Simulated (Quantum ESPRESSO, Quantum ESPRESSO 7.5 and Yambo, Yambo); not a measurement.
# MoS2 (2H monolayer): G0W0 with Yambo, start to end

How does a plane-wave GW calculation on MoS2 (2H monolayer) run from the first input to the gap?

Calculated with Quantum ESPRESSO 7.5 and Yambo 5.3.0; PBE and many-body steps on it, plane waves.

**The experiments to reproduce.**

- Gap 1.84 eV: optical gap, A-exciton transition energy from PL; photoluminescence; 77 K; monolayer (mechanically exfoliated monolayer) (“Lifetime of Excitons in Janus Monolayer MoSSe Prepared from Exfoliated MoSe2”, 2021, arxiv:2112.11211).

- Gap 2.75 eV: quasiparticle (electronic) gap from STS, without graphene; scanning tunnelling spectroscopy; 77 K; monolayer (“Slow cooling and efficient extraction of C-exciton hot carriers in MoS2 monolayer”, 2017, pmc:5227064).

- Gap 2.5 eV: fundamental (single-particle) direct gap, lower bound from photocurrent onset; photocurrent spectroscopy; 77 K; monolayer (suspended monolayer device) (“Probing excitonic states in suspended two-dimensional semiconductors by photocurrent spectroscopy”, 2014, pmc:4198869).

- Gap 2 eV: quasiparticle gap from STS, about 4 nm away from grain boundary; scanning tunnelling spectroscopy; 300 K; monolayer on HOPG (“Evolution of Metastable Defects and Its Effect on the Electronic Properties of MoS2 Films”, 2018, pmc:5928116).

- Gap 1.83 eV: direct optical gap from band-edge PL peak (excitonic); photoluminescence, 532 nm excitation; monolayer on SiO2/Si (“Analyzing Growth Kinematics and Fractal Dimensions of Molybdenum Disulfide Films”, 2020, arxiv:2012.05979).

This is a selection; 32 further reports are not listed.

## (1) The starting structure

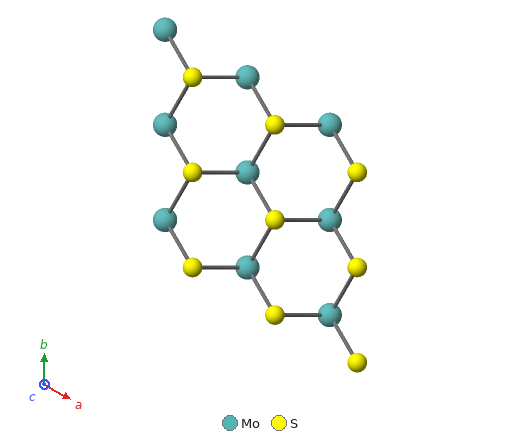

The cell as given, from above (molybdenum teal, sulfur yellow). 3×3×1 cells are drawn.

The cell holds 3 atoms: 1 Mo and 2 S. Its edges and angles: a = 3.185 Å, b = 3.185 Å, c = 16.000 Å, α = 90.0°, β = 90.0°, γ = 120.0°. Vacuum lies along c.

The structure was relaxed with PBE. The runs that relaxed it are not among those shown.

## (2) Ground state

This step: Quantum ESPRESSO 7.5; DFT, PBE, plane waves, norm-conserving pseudopotentials.

The ground-state density comes first.

The input, pw.in:

```
&control
  calculation = 'scf'
  prefix = 'x'
  outdir = 'o'
  pseudo_dir = 'pseudo'
/
&system
  ibrav = 0
  nat = 3
  ntyp = 2
  ecutwfc = 72.0
  nbnd = 18
  force_symmorphic = .true.
/
&electrons
  conv_thr = 1e-10
  electron_maxstep = 80
  mixing_beta = 0.5
/
ATOMIC_SPECIES
  Mo 95.95 Mo.upf
  S 32.06 S.upf
CELL_PARAMETERS angstrom
  3.1851870510 -0.0000000003 0.0000000000
  -1.5925935253 2.7584529021 0.0000000000
  0.0000000000 0.0000000000 16.0000000000
ATOMIC_POSITIONS crystal
  Mo 0.3333333333 0.6666666667 0.5000000000
  S 0.6666666667 0.3333333333 0.5976878787
  S 0.6666666667 0.3333333333 0.4023121213
K_POINTS automatic
  12 12 1 0 0 0
```

Launch:

```sh
> OMP_NUM_THREADS=1 mpirun -n 4 pw.x -nk 4 -in pw.in > pw.out
```

Log:

```text
Program PWSCF v.7.5 starts

     This program is part of the open-source Quantum ESPRESSO suite
     for quantum simulation of materials; please cite
         "P. Giannozzi et al., J. Phys.:Condens. Matter 21 395502 (2009);
         "P. Giannozzi et al., J. Phys.:Condens. Matter 29 465901 (2017);
         "P. Giannozzi et al., J. Chem. Phys. 152 154105 (2020);
     in publications or presentations arising from this work. More details at
     Message from routine setup:
     using ibrav=0 with symmetry is DISCOURAGED, use correct ibrav instead

     G-vector sticks info

     bravais-lattice index     =            0
     lattice parameter (alat)  =       6.0191  a.u.
     unit-cell volume          =     948.6742 (a.u.)^3
     number of atoms/cell      =            3
     number of atomic types    =            2
     number of electrons       =        26.00
     number of Kohn-Sham states=           18
     kinetic-energy cutoff     =      72.0000  Ry
     charge density cutoff     =     288.0000  Ry
     scf convergence threshold =      1.0E-10
     mixing beta               =       0.5000
     number of iterations used =            8  plain     mixing
     Exchange-correlation= PBE
                           (   1   4   3   4   0   0   0)

     celldm(1)=   6.019131  celldm(2)=   0.000000  celldm(3)=   0.000000
     celldm(4)=   0.000000  celldm(5)=   0.000000  celldm(6)=   0.000000

     crystal axes: (cart. coord. in units of alat)
               a(1) = (   1.000000  -0.000000   0.000000 )
               a(2) = (  -0.500000   0.866025   0.000000 )
               a(3) = (   0.000000   0.000000   5.023253 )

     reciprocal axes: (cart. coord. in units 2 pi/alat)
               b(1) = (  1.000000  0.577350 -0.000000 )
               b(2) = (  0.000000  1.154701 -0.000000 )
               b(3) = ( -0.000000 -0.000000  0.199074 )
     Pseudo is Norm-conserving + core correction, Zval = 14.0
     Generated using ONCVPSP code by D. R. Hamann
     Using radial grid of 1640 points,  6 beta functions with:
     Pseudo is Norm-conserving + core correction, Zval =  6.0
     Generated using ONCVPSP code by D. R. Hamann
     Using radial grid of 1146 points,  6 beta functions with:
     Mo               14.00    95.95000     Mo( 1.00)
     S                 6.00    32.06000     S ( 1.00)

     12 Sym. Ops. (no inversion) found

   Cartesian axes

     site n.     atom                  positions (alat units)
         1        Mo     tau(   1) = (  -0.0000000   0.5773503   2.5116264  )
         2        S      tau(   2) = (   0.5000000   0.2886751   3.0023374  )
         3        S      tau(   3) = (   0.5000000   0.2886751   2.0209155  )

     number of k points=    19
                       cart. coord. in units 2pi/alat
        k(    1) = (   0.0000000   0.0000000   0.0000000), wk =   0.0138889
        k(    2) = (   0.0000000   0.0962250   0.0000000), wk =   0.0833333
        k(    3) = (   0.0000000   0.1924501   0.0000000), wk =   0.0833333
        k(    4) = (   0.0000000   0.2886751   0.0000000), wk =   0.0833333
        k(    5) = (   0.0000000   0.3849002   0.0000000), wk =   0.0833333
        k(    6) = (   0.0000000   0.4811252   0.0000000), wk =   0.0833333
        k(    7) = (  -0.0000000  -0.5773503   0.0000000), wk =   0.0416667
        k(    8) = (   0.0833333   0.1443376   0.0000000), wk =   0.0833333
        k(    9) = (   0.0833333   0.2405626   0.0000000), wk =   0.1666667
        k(   10) = (   0.0833333   0.3367877   0.0000000), wk =   0.1666667
     [... 7 further rows ...]
        k(   18) = (   0.2500000   0.5292377   0.0000000), wk =   0.1666667
        k(   19) = (   0.3333333   0.5773503   0.0000000), wk =   0.0277778

     Dense  grid:    78259 G-vectors     FFT dimensions: (  36,  36, 180)

     Initial potential from superposition of free atoms

     starting charge      25.9985, renormalised to      26.0000
     Starting wfcs are   18 randomized atomic wfcs

     per-process dynamical memory:    68.7 Mb

     Self-consistent Calculation

     iteration #  1     ecut=    72.00 Ry     beta= 0.50

     total energy              =    -184.69532139 Ry
     estimated scf accuracy    <       0.45894136 Ry

     iteration #  2     ecut=    72.00 Ry     beta= 0.50

     total energy              =    -184.63331439 Ry
     estimated scf accuracy    <       1.83440688 Ry

     iteration #  3     ecut=    72.00 Ry     beta= 0.50

     total energy              =    -184.89605608 Ry
     estimated scf accuracy    <       0.02970275 Ry

     iteration #  4     ecut=    72.00 Ry     beta= 0.50

     total energy              =    -184.89933024 Ry
     estimated scf accuracy    <       0.00151683 Ry

     iteration #  5     ecut=    72.00 Ry     beta= 0.50

     total energy              =    -184.89966033 Ry
     estimated scf accuracy    <       0.00010849 Ry

     iteration #  6     ecut=    72.00 Ry     beta= 0.50

     total energy              =    -184.89967220 Ry
     estimated scf accuracy    <       0.00000450 Ry

     iteration #  7     ecut=    72.00 Ry     beta= 0.50

     total energy              =    -184.89967384 Ry
     estimated scf accuracy    <       0.00000309 Ry

     iteration #  8     ecut=    72.00 Ry     beta= 0.50

     total energy              =    -184.89967438 Ry
     estimated scf accuracy    <       0.00000019 Ry

     iteration #  9     ecut=    72.00 Ry     beta= 0.50

     total energy              =    -184.89967439 Ry
     estimated scf accuracy    <       0.00000007 Ry

     iteration # 10     ecut=    72.00 Ry     beta= 0.50

     total energy              =    -184.89967440 Ry
     estimated scf accuracy    <          5.3E-09 Ry

     iteration # 11     ecut=    72.00 Ry     beta= 0.50

     total energy              =    -184.89967440 Ry
     estimated scf accuracy    <          5.9E-10 Ry

     iteration # 12     ecut=    72.00 Ry     beta= 0.50

     End of self-consistent calculation

          k = 0.0000 0.0000 0.0000 (  9735 PWs)   bands (ev):

   -60.6249 -34.7609 -34.5546 -34.5546 -13.8097 -12.5096  -5.3276  -2.3418
    -2.3418  -1.4985  -1.2395  -1.2395   0.2653   3.0177   3.0177   3.2627
     3.2627   5.6114

          k = 0.0000 0.0962 0.0000 (  9746 PWs)   bands (ev):

   -60.6224 -34.7560 -34.5799 -34.5604 -13.7079 -12.4677  -5.2111  -2.5693
    -2.2353  -1.9914  -1.4018  -0.9034   0.2130   2.8848   2.9881   3.1479
     3.1959   5.7914

          k = 0.0000 0.1925 0.0000 (  9742 PWs)   bands (ev):

   -60.6157 -34.7425 -34.6484 -34.5761 -13.4186 -12.3487  -4.9179  -3.0920
    -2.6360  -1.9382  -1.7845  -0.8120  -0.0215   2.5605   2.8317   2.8806
     3.6046   6.2089

          k = 0.0000 0.2887 0.0000 (  9784 PWs)   bands (ev):

     [... further k-points ...]

     highest occupied, lowest unoccupied level (ev):     0.2653    1.9227

!    total energy              =    -184.89967440 Ry
     estimated scf accuracy    <          1.9E-11 Ry

     The total energy is the sum of the following terms:
     one-electron contribution =    -790.89235891 Ry
     hartree contribution      =     396.98430678 Ry
     xc contribution           =     -33.33664116 Ry
     ewald contribution        =     242.34501889 Ry

     convergence has been achieved in  12 iterations

     XML data file, charge density, pseudopotentials, collected wavefunctions

=------------------------------------------------------------------------------=
   JOB DONE.
=------------------------------------------------------------------------------=
```

The job ended after 23 s (4 MPI ranks of Arm Neoverse V1, shared host; peak memory 0.44 GiB; 90 s of CPU time).

Numbers from this step:

```
total energy               : -2515.6882 eV
gap                        : 1.657 eV
k of the valence top       : 0, 0, 0
k of the conduction bottom : 0.3333, 0.3333, 0
least direct gap           : 1.676 eV
```

The gap is indirect, with the least direct gap 0.018 eV higher.

## (3) Bands along the symmetry lines

The cheap functional maps the bands first; the places of the edges decide which points the dearer methods must see.

The input, pw.in:

```
&control
  calculation = 'bands'
  prefix = 'x'
  outdir = 'o'
  pseudo_dir = 'pseudo'
/
&system
  ibrav = 0
  nat = 3
  ntyp = 2
  ecutwfc = 72.0
  nbnd = 19
  force_symmorphic = .true.
/
&electrons
  conv_thr = 1e-9
  electron_maxstep = 80
  diago_full_acc = .true.
  diago_thr_init = 5e-6
/
ATOMIC_SPECIES
  Mo 95.95 Mo.upf
  S 32.06 S.upf
CELL_PARAMETERS angstrom
  3.1851870510 -0.0000000003 0.0000000000
  -1.5925935253 2.7584529021 0.0000000000
  0.0000000000 0.0000000000 16.0000000000
ATOMIC_POSITIONS crystal
  Mo 0.3333333333 0.6666666667 0.5000000000
  S 0.6666666667 0.3333333333 0.5976878787
  S 0.6666666667 0.3333333333 0.4023121213
K_POINTS crystal
  25
  0.00000000 0.00000000 0.00000000 1
  0.06250000 0.00000000 0.00000000 1
  0.12500000 0.00000000 0.00000000 1
  0.18750000 0.00000000 0.00000000 1
  0.25000000 0.00000000 0.00000000 1
  0.31250000 0.00000000 0.00000000 1
  0.37500000 0.00000000 0.00000000 1
  0.43750000 0.00000000 0.00000000 1
  0.50000000 0.00000000 0.00000000 1
  0.47916667 0.04166667 0.00000000 1
  0.45833333 0.08333333 0.00000000 1
  0.43750000 0.12500000 0.00000000 1
  0.41666666 0.16666666 0.00000000 1
  0.39583333 0.20833333 0.00000000 1
  0.37500000 0.25000000 0.00000000 1
  0.35416666 0.29166666 0.00000000 1
  0.33333333 0.33333333 0.00000000 1
  0.29166666 0.29166666 0.00000000 1
  0.25000000 0.25000000 0.00000000 1
  0.20833333 0.20833333 0.00000000 1
  0.16666666 0.16666666 0.00000000 1
  0.12500000 0.12500000 0.00000000 1
  0.08333333 0.08333333 0.00000000 1
  0.04166667 0.04166667 0.00000000 1
  0.00000000 0.00000000 0.00000000 1
```

Log:

```text
[banner, memory and clock lines left out]
Program PWSCF v.7.5 starts

     Atomic positions and unit cell read from directory:
     o/x.save/

     Message from routine setup:
     using ibrav=0 with symmetry is DISCOURAGED, use correct ibrav instead

     G-vector sticks info

     bravais-lattice index     =            0
     lattice parameter (alat)  =       6.0191  a.u.
     unit-cell volume          =     948.6742 (a.u.)^3
     number of atoms/cell      =            3
     number of atomic types    =            2
     number of electrons       =        26.00
     number of Kohn-Sham states=           19
     kinetic-energy cutoff     =      72.0000  Ry
     charge density cutoff     =     288.0000  Ry
     Exchange-correlation= PBE
                           (   1   4   3   4   0   0   0)

     celldm(1)=   6.019131  celldm(2)=   0.000000  celldm(3)=   0.000000
     celldm(4)=   0.000000  celldm(5)=   0.000000  celldm(6)=   0.000000

     crystal axes: (cart. coord. in units of alat)
               a(1) = (   1.000000  -0.000000   0.000000 )
               a(2) = (  -0.500000   0.866025   0.000000 )
               a(3) = (   0.000000   0.000000   5.023253 )

     reciprocal axes: (cart. coord. in units 2 pi/alat)
               b(1) = (  1.000000  0.577350 -0.000000 )
               b(2) = (  0.000000  1.154701 -0.000000 )
               b(3) = ( -0.000000 -0.000000  0.199074 )
     Pseudo is Norm-conserving + core correction, Zval = 14.0
     Generated using ONCVPSP code by D. R. Hamann
     Using radial grid of 1640 points,  6 beta functions with:
     Pseudo is Norm-conserving + core correction, Zval =  6.0
     Generated using ONCVPSP code by D. R. Hamann
     Using radial grid of 1146 points,  6 beta functions with:
     Mo               14.00    95.95000     Mo( 1.00)
     S                 6.00    32.06000     S ( 1.00)

     12 Sym. Ops. (no inversion) found

   Cartesian axes

     site n.     atom                  positions (alat units)
         1        Mo     tau(   1) = (  -0.0000000   0.5773503   2.5116264  )
         2        S      tau(   2) = (   0.5000000   0.2886751   3.0023374  )
         3        S      tau(   3) = (   0.5000000   0.2886751   2.0209155  )

     number of k points=    25
                       cart. coord. in units 2pi/alat
        k(    1) = (   0.0000000   0.0000000   0.0000000), wk =   0.0800000
        k(    2) = (   0.0625000   0.0360844   0.0000000), wk =   0.0800000
        k(    3) = (   0.1250000   0.0721688   0.0000000), wk =   0.0800000
[...]
[... 13 further rows ...]
        k(   24) = (   0.0416667   0.0721688   0.0000000), wk =   0.0800000
        k(   25) = (   0.0000000   0.0000000   0.0000000), wk =   0.0800000

     Dense  grid:    78259 G-vectors     FFT dimensions: (  36,  36, 180)

     The potential is recalculated from file :
     o/x.save/charge-density

     Starting wfcs are   18 randomized atomic wfcs +    1 random wfcs

     Band Structure Calculation

     End of band structure calculation

          k = 0.0000 0.0000 0.0000 (  9735 PWs)   bands (ev):

   -60.6250 -34.7610 -34.5547 -34.5547 -13.8098 -12.5097  -5.3277  -2.3418
    -2.3418  -1.4986  -1.2395  -1.2395   0.2653   3.0177   3.0177   3.2627
     3.2627   5.6114   6.0381

          k = 0.0625 0.0361 0.0000 (  9744 PWs)   bands (ev):

   -60.6236 -34.7583 -34.5691 -34.5580 -13.7522 -12.4859  -5.2611  -2.4737
[...]
3.1963   5.7183   6.1137

          k = 0.1250 0.0722 0.0000 (  9746 PWs)   bands (ev):

[...]
3.3858   5.9766   6.3355

[...]
k = 0.0417 0.0722 0.0000 (  9735 PWs)   bands (ev):

[...]
3.1734   5.7506   6.1387

          k = 0.0000 0.0000 0.0000 (  9735 PWs)   bands (ev):

   -60.6250 -34.7610 -34.5547 -34.5547 -13.8098 -12.5096  -5.3277  -2.3418
    -2.3418  -1.4985  -1.2395  -1.2395   0.2653   3.0177   3.0177   3.2627
     3.2627   5.6114   6.0381

     XML data file, pseudopotentials, collected wavefunctions
```

The job ended after 10 s (4 MPI ranks; peak memory 0.35 GiB; 42 s of CPU time).

This step gave:

```yaml
gap: 1.657 eV
k_of_the_valence_top: 0, 0, 0
k_of_the_conduction_bottom: 0.3333, 0.3333, 0
least_direct_gap: 1.676 eV
```

The gap is 1.657 eV, as in the run before at this level.

Electronic bands along the path, in eV, zero at the top of the highest filled band:

```csv
point,band 10,band 11,band 12,band 13,band 14,band 15,band 16,band 17
Γ,-1.76,-1.50,-1.50,0.00,2.75,2.75,3.00,3.00
M,-3.16,-1.86,-0.98,-0.63,2.23,2.74,3.86,4.29
K,-3.55,-2.86,-2.15,-0.02,1.66,3.06,3.53,4.84
Γ,-1.76,-1.50,-1.50,0.00,2.75,2.75,3.00,3.00
```

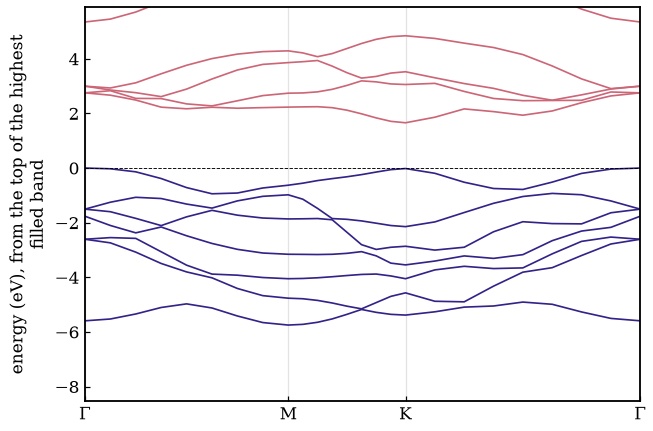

Electronic bands along the path; lines of filled and empty bands in two colours.

[end of part 1 of 3]

[Paths, hosts, dates, memory and timing lines, banners, echoed tables and standing remarks are left out of the program output.]

[Logs are printed without paths, hosts, clocks, repeated set-up lines and the standing remarks that a program may print on its own settings, such as how far it seeks lower states.]

[Runs of the session that timed out or met a known fault of the program may be left out.]

[Hosts, paths, dates, database ids (printed as entryN), source tags and the programs' standing remarks are cut or masked in the printed files.]
